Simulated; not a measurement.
# Geometry relaxation of Ti3Si (part 1 of 2)

The run: geometry relaxation of Ti3Si (slab, 4 atoms in the cell). Method and program: DFT PBE, scalar-relativistic, plane waves, PAW, PAW set soft_1, no spin polarisation.

The structure derives from an entry of the Crystallography Open Database. The input holds or restrains some coordinates. Forces given for the steps count only the free coordinates. Figures and captions count atoms from 1; the log counts them from 0 in places.

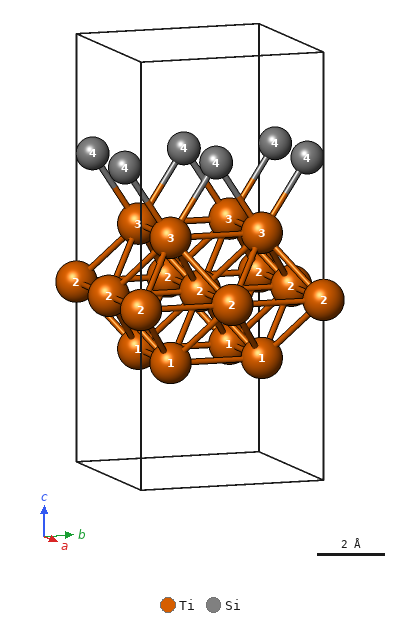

Figure 1. The structure as given in the input (ball-and-stick view of the 2 × 2 repeat of the cell, with the vacuum cut short, seen slightly off an axis; atoms are numbered from 1 in the order of the input). An atom can appear more than once, as a periodic image. Near neighbours in the periodic cell (some may lie outside the picture): Ti has 8 Ti at 2.80 to 2.91 Å; Ti has 12 Ti at 2.80 to 2.91 Å; Ti has 2 Si at 2.65 Å and 8 Ti at 2.80 to 2.91 Å; Si has 2 Ti at 2.65 Å.

**The input**
```yaml
crystal:
  lattice:
    - [2.9075446931, 0.0, 0.0]
    - [0.0, 2.9075446931, 0.0]
    - [0.0, 0.0, 19.3059825779]
  atoms:
    - { symbol: Ti, position: [0.5, 0.5, 0.2071896617] }
    - { symbol: Ti, position: [0.0, 0.0, 0.3057583565] }
    - { symbol: Ti, position: [0.5, 0.5, 0.4043297225] }
    - { symbol: Si, position: [0.5, 1.0, 0.5189346694] }
basis:
  ecutwfc: 420
kpoints:
  mp_grid: { grid: [9, 9, 1] }
hamiltonian:
  xc: pbe
  pseudopotentials: { kind: paw, paw: { folder: soft_1 } }
scf:
  occupations: { method: gaussian, width: 0.1 }
output:
  forces: true
  eigenvalues: true
  write_density: true
  write_potential: true
  elf: true
  volumetric_format: npy
relax:
  adjacent_minimum: "off"
  f_tol: 0.025
  max_steps: 16
  constraints: [{ sites: [0, 1, 2] }, { sites: [3], fix: xy }]
efield:
  axis: 3
  dipole_correction: true
  ramp_width: 0.04
```

Hardware: 1 thread of Arm Neoverse V1, 24 GiB of memory available, shared host.

Launched with:
```bash
dft run input.yaml --threads 1 --pin off --max-ram 3072MiB --backend cpu --events-out ev --progress --plain --runs-dir out
```

**The program's output**
```
Engine: dft, aarch64-unknown-linux-gnu
Pseudopotentials: kind: paw
Pseudopotential: Ti, paw, valence charge 12, recommended cutoff 420 eV (normal), [file]
Pseudopotential: Si, paw, valence charge 4, recommended cutoff 420 eV (normal), [file]
Functional definition: PBE
  parameter kappa = 0.804
  parameter beta = 0.06672455060314922
  exchange = pbe_x(kappa = kappa, mu = beta*pi^2/3)
  correlation = pbe_c(beta = beta)
Crystal: 4 atoms, lattice volume = 163.209 Å³
Basis set: ecut = 420 eV, 3157 PW (Γ), exchange–correlation on 40×40×270 points (8 copies of the dense FFT grid, shifted against one another)
Bands: 24, of which v1, the nominal top of the filled ones, is band 20 counted from 1 (19 counted from 0)
Symmetry: 4 space group operations
Space group: Pmm2 (ITA 25), of the structure as read, at distance tolerance 5.5e-5 Å
k-points: 25 of 81
Non-local potential: Ti, projectors of the file, l = 0: 3, l = 1: 2, l = 2: 3, l = 3: 1
Non-local potential: Si, projectors of the file, l = 0: 2, l = 1: 2, l = 2: 1
PAW form: soft (Blöchl's): semilocal exchange-correlation on the pseudo side does not see the compensation charge
PAW one-centre angular grid: Ti, 590 points (default); XC on 64 Gauss nodes
PAW one-centre angular grid: Si, 110 points (default); XC on 64 Gauss nodes
Initial density: superposition of atomic densities (neutral atoms: chi_scale 0, normalization atom)
Initial wavefunctions: pseudopotential atomic-orbital guess
Functional: x = pbe(κ = 0.804, μ = 0.2195149727645171), c = pbe(β = 0.06672455060314922)
SCF iter   1: F=—  HF=-8137.051778 eV  |F-HF|=—  |Δ(HF+E_count)|=         —  Δρ=6.02e-2  dr2=6.73e1  ethr=3.10e-3  p=-0.000 e·Å  D=-4.27e-7 V/Å  ΔV_dip=0.00 eV  dr2_dipole=2.61e0  V_vac-E_F(+/−)=8.02/8.02 eV  ⟨swp⟩=8.2  Hψ=3202  notcnv=0
efield: sawtooth ramp at fractional position 0.8431 (placed from the atoms, in the widest stretch of the axis that holds none; the zero of the levels goes with the place), width 0.0400; the density the first Hamiltonian is built on has a dipole p = -0.000 e·Å; the dipole correction subtracts the counter field D = -4.27e-7 V/Å, which shifts the + side's vacuum level by +0.00 eV against the − side's; the planar-averaged density in the ramp window peaks in size at 4.4e-7 e/Å³
preconditioner: auto → LDOS  [metal: Δε(μ)=0.011 eV  Ē_g=3.252 eV  σ=0.100 eV  W_gap=0.06  n_scr=12 (ndim 8)  ℏωp=11.6 eV  f_vac=0.472  D(μ)=5.55/eV (n_scr^D=42)  β→1.0]
SCF iter   2: F=—  HF=-8138.005479 eV  |F-HF|=—  |Δ(HF+E_count)|=   9.54e-1  Δρ=8.50e-2  dr2=1.66e2  ethr=3.10e-3  p=-0.324 e·Å  D=-3.59e-1 V/Å  ΔV_dip=6.94 eV  dr2_dipole=8.54e1  V_vac-E_F(+/−)=5.68/-1.26 eV  ⟨swp⟩=9.3  Hψ=3033  notcnv=0  defer=3  recentre
SCF iter   3: F=—  HF=-8133.163877 eV  |F-HF|=—  |Δ(HF+E_count)|=    4.84e0  Δρ=2.00e-2  dr2=8.05e0  ethr=3.10e-3  p=-0.053 e·Å  D=-5.89e-2 V/Å  ΔV_dip=1.14 eV  dr2_dipole=7.08e-1  V_vac-E_F(+/−)=6.79/5.68 eV  ⟨swp⟩=6.9  Hψ=2151  notcnv=0  defer=1
SCF iter   4: F=—  HF=-8132.786367 eV  |F-HF|=—  |Δ(HF+E_count)|=   3.78e-1  Δρ=6.59e-3  dr2=6.03e-1  ethr=3.10e-3  p=0.019 e·Å  D=2.09e-2 V/Å  ΔV_dip=-0.40 eV  dr2_dipole=1.73e-1  V_vac-E_F(+/−)=5.83/6.23 eV  ⟨swp⟩=2.7  Hψ=1020  notcnv=0  defer=4
SCF iter   5: F=—  HF=-8132.750714 eV  |F-HF|=—  |Δ(HF+E_count)|=   3.57e-2  Δρ=4.67e-3  dr2=3.36e-1  ethr=1.51e-3  p=-0.019 e·Å  D=-2.07e-2 V/Å  ΔV_dip=0.40 eV  dr2_dipole=9.96e-2  V_vac-E_F(+/−)=5.56/5.15 eV  ⟨swp⟩=3.4  Hψ=862  notcnv=0  defer=7
SCF iter   6: F=—  HF=-8132.745561 eV  |F-HF|=—  |Δ(HF+E_count)|=   5.15e-3  Δρ=6.82e-3  dr2=1.33e-1  ethr=8.41e-4  p=-0.088 e·Å  D=-9.73e-2 V/Å  ΔV_dip=1.88 eV  dr2_dipole=1.47e-2  V_vac-E_F(+/−)=5.24/3.38 eV  ⟨swp⟩=2.6  Hψ=893  notcnv=0  defer=4
SCF iter   7: F=—  HF=-8132.737148 eV  |F-HF|=—  |Δ(HF+E_count)|=   8.41e-3  Δρ=2.54e-3  dr2=7.62e-2  ethr=3.33e-4  p=-0.089 e·Å  D=-9.86e-2 V/Å  ΔV_dip=1.90 eV  dr2_dipole=2.91e-2  V_vac-E_F(+/−)=5.23/3.33 eV  ⟨swp⟩=2.0  Hψ=856  notcnv=0  defer=4
SCF iter   8: F=—  HF=-8132.736515 eV  |F-HF|=—  |Δ(HF+E_count)|=   6.34e-4  Δρ=1.04e-3  dr2=1.21e-2  ethr=1.90e-4  p=-0.074 e·Å  D=-8.17e-2 V/Å  ΔV_dip=1.58 eV  dr2_dipole=5.51e-3  V_vac-E_F(+/−)=5.26/3.69 eV  ⟨swp⟩=1.5  Hψ=665  notcnv=0  defer=4
SCF iter   9: F=—  HF=-8132.737574 eV  |F-HF|=—  |Δ(HF+E_count)|=   1.06e-3  Δρ=4.71e-4  dr2=5.00e-3  ethr=3.01e-5  p=-0.067 e·Å  D=-7.39e-2 V/Å  ΔV_dip=1.43 eV  dr2_dipole=2.14e-3  V_vac-E_F(+/−)=5.26/3.83 eV  ⟨swp⟩=2.1  Hψ=761  notcnv=0  defer=4
SCF iter  10: F=—  HF=-8132.737657 eV  |F-HF|=—  |Δ(HF+E_count)|=   8.26e-5  Δρ=2.29e-4  dr2=1.08e-3  ethr=1.25e-5  p=-0.069 e·Å  D=-7.62e-2 V/Å  ΔV_dip=1.47 eV  dr2_dipole=4.99e-4  V_vac-E_F(+/−)=5.25/3.78 eV  ⟨swp⟩=1.5  Hψ=633  notcnv=0  defer=4
SCF iter  11: F=—  HF=-8132.737683 eV  |F-HF|=—  |Δ(HF+E_count)|=   2.60e-5  Δρ=6.15e-5  dr2=4.05e-5  ethr=2.71e-6  p=-0.070 e·Å  D=-7.73e-2 V/Å  ΔV_dip=1.49 eV  dr2_dipole=1.15e-5  V_vac-E_F(+/−)=5.25/3.75 eV  ⟨swp⟩=1.8  Hψ=690  notcnv=0  defer=4
SCF iter  12: F=-8132.737693 eV  HF=-8132.737696 eV  |F-HF|=3.48e-6  |Δ(HF+E_count)|=   1.32e-5  Δρ=1.90e-5  dr2=3.60e-6  ethr=3.91e-8  p=-0.070 e·Å  D=-7.76e-2 V/Å  ΔV_dip=1.50 eV  dr2_dipole=2.78e-6  V_vac-E_F(+/−)=5.24/3.75 eV  ⟨swp⟩=23.3  Hψ=7017  notcnv=0
WARN: efield: at this solve's end the planar-averaged density reaches 1.30e-5 e/Å³ inside the ramp window [0.7913, 0.9349] (bound 1e-5 e/Å³); the window's nearer edge stands 5.26 Å from this solve's nearest atom along the axis. Its work functions, free energy, forces, stress, dipole, levels and responses can be off, and this figure does not tell by how much. A short vacuum, a low `basis.ecutwfc` or `basis.ecutrho_ratio` and negative occupations (`scf.occupations.method`) can put density there. See the manual's quickstart, § The vacuum guard
SCF 1 converged in 12 iterations: F = -8132.737693 eV  dr2 = 3.60e-6
  Residual-converged pass: ⟨swp⟩=1.1  Hψ=712  notcnv=0  max |occ|·‖R‖ = 7.1e-9 eV (tolerance 1.0e-8 eV)  dr2=3.60e-6  dr2_onsite=2.01e-8  max |Δocc| = 1.2e-10
  greatest PAW one-centre occupation: 0.999 electrons in one spin orbital (limit 2), on the Ti atom at site 1 (counted from 0), in its partial waves of l = 0
relax step   1: F+E_penalty+E_count = -8132.73769253 eV  Δ(F+E_penalty+E_count) = +0.000e0 eV  max|allowed force component| = 4.679e-1 eV/Å  Δτ_max = 0.0000 Å  (12 SCF iters, dr2 threshold 1.56e-5 eV, accepted)
Initial density: handed on by an earlier stage of this run
Initial wavefunctions: those handed on with the density
iter 1 solved again at ethr=9.50e-4 eV; its pass at ethr=3.10e-3 eV (dr2=3.80e-1 eV) is discarded
SCF iter   1: F=—  HF=-8132.782562 eV  |F-HF|=—  |Δ(HF+E_count)|=         —  Δρ=5.02e-3  dr2=3.46e-1  ethr=9.50e-4  p=-0.070 e·Å  D=-7.76e-2 V/Å  ΔV_dip=1.50 eV  dr2_dipole=9.95e-2  V_vac-E_F(+/−)=5.22/3.73 eV  ⟨swp⟩=1.0  Hψ=2125  notcnv=0
efield: sawtooth ramp at fractional position 0.8431 (handed on by an earlier solve), width 0.0400; the density the first Hamiltonian is built on has a dipole p = -0.070 e·Å; the dipole correction subtracts the counter field D = -7.76e-2 V/Å, which shifts the + side's vacuum level by +1.50 eV against the − side's; the planar-averaged density in the ramp window peaks in size at 1.4e-5 e/Å³
preconditioner: auto → LDOS  [metal: Δε(μ)=0.007 eV  Ē_g=2.919 eV  σ=0.100 eV  W_gap=0.04  n_scr=12 (ndim 8)  ℏωp=11.6 eV  f_vac=0.479  D(μ)=7.17/eV (n_scr^D=60)  β→1.0]
SCF iter   2: F=—  HF=-8132.773336 eV  |F-HF|=—  |Δ(HF+E_count)|=   9.23e-3  Δρ=3.04e-3  dr2=4.94e-2  ethr=8.66e-4  p=-0.072 e·Å  D=-7.93e-2 V/Å  ΔV_dip=1.53 eV  dr2_dipole=8.59e-4  V_vac-E_F(+/−)=5.27/3.74 eV  ⟨swp⟩=2.5  Hψ=862  notcnv=0
SCF iter   3: F=—  HF=-8132.770629 eV  |F-HF|=—  |Δ(HF+E_count)|=   2.71e-3  Δρ=1.48e-3  dr2=1.18e-2  ethr=1.24e-4  p=-0.070 e·Å  D=-7.73e-2 V/Å  ΔV_dip=1.49 eV  dr2_dipole=8.51e-4  V_vac-E_F(+/−)=5.23/3.74 eV  ⟨swp⟩=2.0  Hψ=872  notcnv=0
SCF iter   4: F=—  HF=-8132.769952 eV  |F-HF|=—  |Δ(HF+E_count)|=   6.77e-4  Δρ=2.84e-4  dr2=6.78e-4  ethr=2.94e-5  p=-0.070 e·Å  D=-7.78e-2 V/Å  ΔV_dip=1.50 eV  dr2_dipole=1.36e-4  V_vac-E_F(+/−)=5.24/3.74 eV  ⟨swp⟩=2.0  Hψ=745  notcnv=0
SCF iter   5: F=—  HF=-8132.769894 eV  |F-HF|=—  |Δ(HF+E_count)|=   5.75e-5  Δρ=1.18e-4  dr2=4.65e-5  ethr=1.69e-6  p=-0.070 e·Å  D=-7.80e-2 V/Å  ΔV_dip=1.51 eV  dr2_dipole=5.40e-6  V_vac-E_F(+/−)=5.25/3.74 eV  ⟨swp⟩=2.0  Hψ=812  notcnv=0
SCF iter   6: F=-8132.769895 eV  HF=-8132.769897 eV  |F-HF|=1.83e-6  |Δ(HF+E_count)|=   2.61e-6  Δρ=3.63e-5  dr2=3.64e-6  ethr=3.42e-8  p=-0.070 e·Å  D=-7.80e-2 V/Å  ΔV_dip=1.51 eV  dr2_dipole=8.62e-7  V_vac-E_F(+/−)=5.25/3.74 eV  ⟨swp⟩=17.7  Hψ=6663  notcnv=0
WARN: efield: at this solve's end the planar-averaged density reaches 1.35e-5 e/Å³ inside the ramp window [0.7913, 0.9349] (bound 1e-5 e/Å³); the window's nearer edge stands 5.15 Å from this solve's nearest atom along the axis. Its work functions, free energy, forces, stress, dipole, levels and responses can be off, and this figure does not tell by how much. A short vacuum, a low `basis.ecutwfc` or `basis.ecutrho_ratio` and negative occupations (`scf.occupations.method`) can put density there. See the manual's quickstart, § The vacuum guard
SCF 2 converged in 6 iterations: F = -8132.769895 eV  dr2 = 3.64e-6
relax step   2: F+E_penalty+E_count = -8132.76989491 eV  Δ(F+E_penalty+E_count) = -3.220e-2 eV  max|allowed force component| = 1.138e-1 eV/Å  Δτ_max = 0.1090 Å  (6 SCF iters, dr2 threshold 1.37e-5 eV, accepted)
SCF iter   1: F=—  HF=-8132.772649 eV  |F-HF|=—  |Δ(HF+E_count)|=         —  Δρ=1.67e-3  dr2=3.88e-2  ethr=1.30e-3  p=-0.070 e·Å  D=-7.80e-2 V/Å  ΔV_dip=1.51 eV  dr2_dipole=1.24e-2  V_vac-E_F(+/−)=5.24/3.73 eV  ⟨swp⟩=2.0  Hψ=1068  notcnv=0
efield: sawtooth ramp at fractional position 0.8431 (handed on by an earlier solve), width 0.0400; the density the first Hamiltonian is built on has a dipole p = -0.070 e·Å; the dipole correction subtracts the counter field D = -7.80e-2 V/Å, which shifts the + side's vacuum level by +1.51 eV against the − side's; the planar-averaged density in the ramp window peaks in size at 1.3e-5 e/Å³
preconditioner: auto → LDOS  [metal: Δε(μ)=0.010 eV  Ē_g=2.913 eV  σ=0.100 eV  W_gap=0.05  n_scr=12 (ndim 8)  ℏωp=11.6 eV  f_vac=0.477  D(μ)=6.98/eV (n_scr^D=60)  β→1.0]
SCF iter   2: F=—  HF=-8132.772051 eV  |F-HF|=—  |Δ(HF+E_count)|=   5.97e-4  Δρ=1.07e-3  dr2=6.35e-3  ethr=9.70e-5  p=-0.070 e·Å  D=-7.74e-2 V/Å  ΔV_dip=1.49 eV  dr2_dipole=1.67e-4  V_vac-E_F(+/−)=5.23/3.74 eV  ⟨swp⟩=1.4  Hψ=823  notcnv=0
SCF iter   3: F=—  HF=-8132.771645 eV  |F-HF|=—  |Δ(HF+E_count)|=   4.07e-4  Δρ=4.83e-4  dr2=1.23e-3  ethr=1.59e-5  p=-0.069 e·Å  D=-7.70e-2 V/Å  ΔV_dip=1.49 eV  dr2_dipole=1.14e-4  V_vac-E_F(+/−)=5.22/3.74 eV  ⟨swp⟩=2.0  Hψ=796  notcnv=0
SCF iter   4: F=—  HF=-8132.771573 eV  |F-HF|=—  |Δ(HF+E_count)|=   7.17e-5  Δρ=1.01e-4  dr2=7.78e-5  ethr=3.06e-6  p=-0.070 e·Å  D=-7.71e-2 V/Å  ΔV_dip=1.49 eV  dr2_dipole=2.43e-5  V_vac-E_F(+/−)=5.23/3.74 eV  ⟨swp⟩=2.0  Hψ=765  notcnv=0
SCF iter   5: F=—  HF=-8132.771658 eV  |F-HF|=—  |Δ(HF+E_count)|=   8.51e-5  Δρ=3.27e-5  dr2=4.63e-6  ethr=1.95e-7  p=-0.070 e·Å  D=-7.71e-2 V/Å  ΔV_dip=1.49 eV  dr2_dipole=2.00e-6  V_vac-E_F(+/−)=5.23/3.74 eV  ⟨swp⟩=2.0  Hψ=791  notcnv=0
SCF iter   6: F=-8132.771658 eV  HF=-8132.771658 eV  |F-HF|=2.83e-7  |Δ(HF+E_count)|=   4.22e-7  Δρ=1.29e-5  dr2=4.87e-7  ethr=2.02e-9  p=-0.069 e·Å  D=-7.70e-2 V/Å  ΔV_dip=1.49 eV  dr2_dipole=1.79e-7  V_vac-E_F(+/−)=5.23/3.74 eV  ⟨swp⟩=14.5  Hψ=5734  notcnv=0
WARN: efield: at this solve's end the planar-averaged density reaches 1.36e-5 e/Å³ inside the ramp window [0.7913, 0.9349] (bound 1e-5 e/Å³); the window's nearer edge stands 5.11 Å from this solve's nearest atom along the axis. Its work functions, free energy, forces, stress, dipole, levels and responses can be off, and this figure does not tell by how much. A short vacuum, a low `basis.ecutwfc` or `basis.ecutrho_ratio` and negative occupations (`scf.occupations.method`) can put density there. See the manual's quickstart, § The vacuum guard
SCF 3 converged in 6 iterations: F = -8132.771658 eV  dr2 = 4.87e-7
  Residual-converged pass: ⟨swp⟩=1.0  Hψ=701  notcnv=0  max |occ|·‖R‖ = 7.0e-9 eV (tolerance 1.0e-8 eV)  dr2=4.87e-7  dr2_onsite=1.12e-8  max |Δocc| = 5.8e-11
relax step   3: F+E_penalty+E_count = -8132.77165816 eV  Δ(F+E_penalty+E_count) = -1.763e-3 eV  max|allowed force component| = 2.867e-2 eV/Å  Δτ_max = 0.0422 Å  (6 SCF iters, dr2 threshold 8.09e-7 eV, accepted)
```

Run time: the PBE relaxation behind this (4 atoms in its input) took 63 s of wall time on one thread of Arm Neoverse V1. The machine was shared, so the time is rough. The program was a development build.
